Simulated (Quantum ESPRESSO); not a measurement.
# Vibrational modes of BaLiF₃

BaLiF₃ in the cubic space group Pm3̄m. The arrows show how the atoms move in three of the vibrations at the zone centre; half a period later all arrows turn round. Modes computed with LDA in Quantum ESPRESSO by linear response (a plane-wave cutoff of 680 eV and 6 × 6 × 6 k-points), at the computed lattice constants.

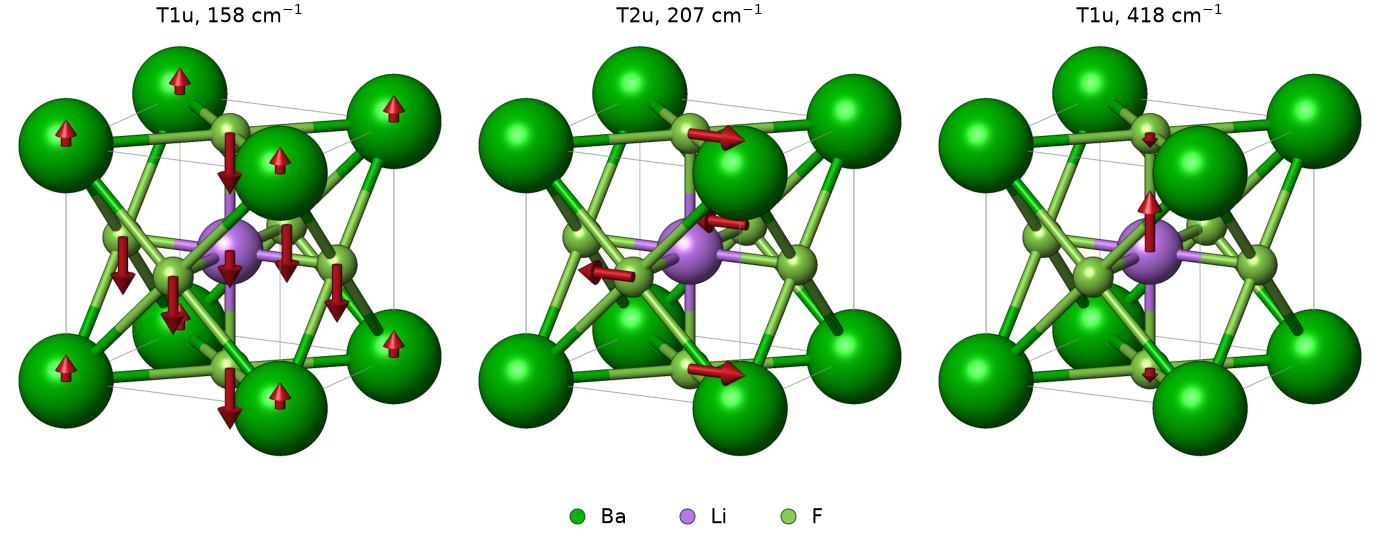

- The T1u mode at 158 cm⁻¹ is threefold, so the motion can also point elsewhere; in it F has 65 % of the kinetic energy.
- The T2u mode at 207 cm⁻¹ is threefold, so the motion can also point elsewhere; in it only F atoms move.
- The T1u mode at 418 cm⁻¹ is threefold, so the motion can also point elsewhere; in it only Li and F atoms move.

Whether BaLiF₃ takes this structure at room conditions isn't tested here.

Wall times in the study that this comes from, which may hold more runs than are used here (LDA, BaLiF3, 5 atoms, k-mesh 6×6×6, cutoff 50 Ry), all on 4 MPI ranks of Arm Neoverse V2, shared host:

| program | run | wall time |
| --- | --- | --- |
| Quantum ESPRESSO's pw.x | SCF | 8 s |
| Quantum ESPRESSO's ph.x | phonons by linear response | 3.6 min |

Each time is that of one step. Some steps read the files of earlier runs, which need not all be listed here.

[This study's Quantum ESPRESSO runs used version 7.5.]
